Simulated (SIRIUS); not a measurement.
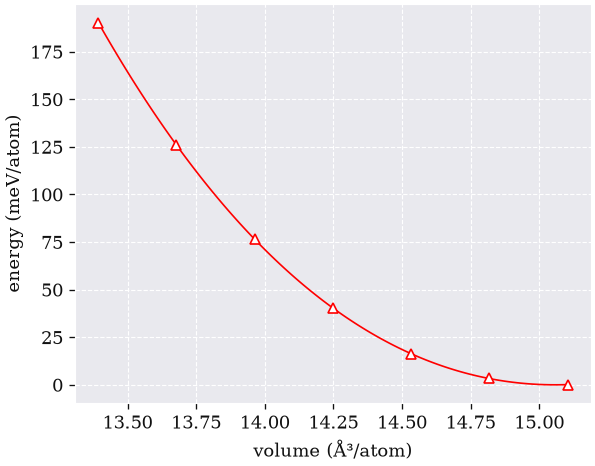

Plotted: energy against volume for Tc, space group P6_3/mmc (No. 194).

Cell as given: a = 2.739 Å, b = 2.739 Å, c = 8.770 Å, α = 90.00°, β = 90.00°, γ = 120.00°; 4 atoms.

How it was computed, with SIRIUS 7.12.0: all-electron LAPW DFT, no spin polarisation; energies at scaled volumes of the given cell, shape and fractions fixed, counted from the fit's minimum, third-order Birch-Murnaghan fit. Level: BLYP.

- k mesh: 11×11×3
- occupations: Fermi–Dirac
- smearing width: 0.05 eV
- potentials: all electron FP LAPW
- program settings: basis apw+lo standard, gk cutoff 3.58 1/bohr, pw cutoff 20 1/bohr

Tabulate the plotted points.

```tsv
volume (Å³/atom)	energy (meV/atom)
13.39	190
13.68	126
13.96	76
14.25	40
14.53	16
14.82	3
15.10	0
```

Keep in mind: the fit and the printed pressures don't fully agree, or the minimum lies near the end of the range; shape and atomic fractions are frozen while scaling, which makes layered, chain and framework solids too stiff.

Time and hardware: the BLYP equation of state behind this (4 atoms in its input) needed 28 min of wall time on one thread of Arm Neoverse N1. The host was shared, so the time is rough.
